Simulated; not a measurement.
# Cl interstitial in Na₂CdCl₄: how the atoms around it move

A Cl interstitial in Na₂CdCl₄, a crystal with space group Pbam: neutral, in a supercell of 43 atoms whose total spin moment was set to 1 μB. The atoms were relaxed with r²SCAN.

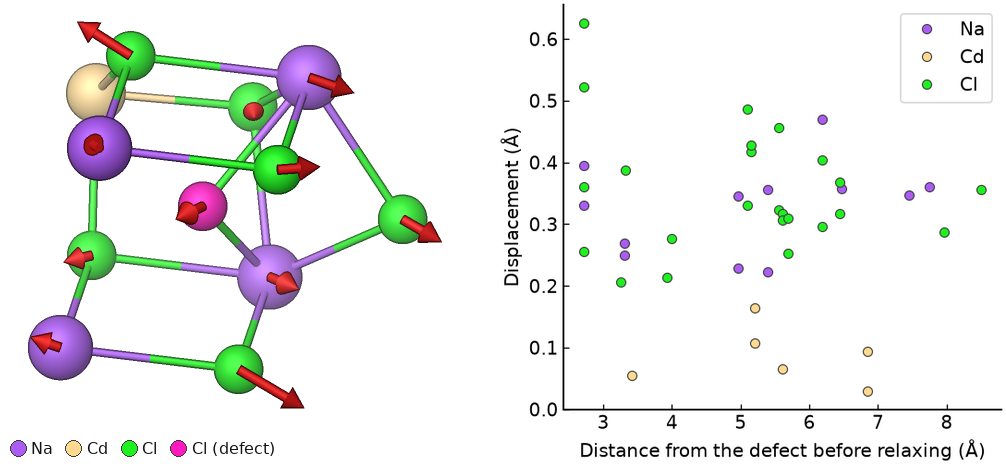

Left: the surroundings of the defect before relaxing, with arrows 2 times as long as the displacements. Right: how far each other atom moves.

The nearest neighbours of the Cl atom are two Na and four Cl. Their distance from it grows from 2.72 to 3.01 Å on average. They don't all do so alike: afterwards they lie between 2.80 and 3.16 Å away. Most of their motion is sideways. Two Na from farther out come as near as that, 2.95–3.16 Å away. Cl itself leaves the site's centre by 0.36 Å. The largest displacement of another atom is 0.63 Å; beyond 3.5 Å, half the shortest distance between a defect and its periodic image, no atom moves by more than 0.49 Å.

Cost of the run (relaxation of atoms, r2SCAN, spin-polarised, Na12Cd6Cl25, 43 atoms, k-mesh 1×1×1, cutoff 500 eV): 4.5 min of wall time on 4 threads of Arm Neoverse V2, shared host.
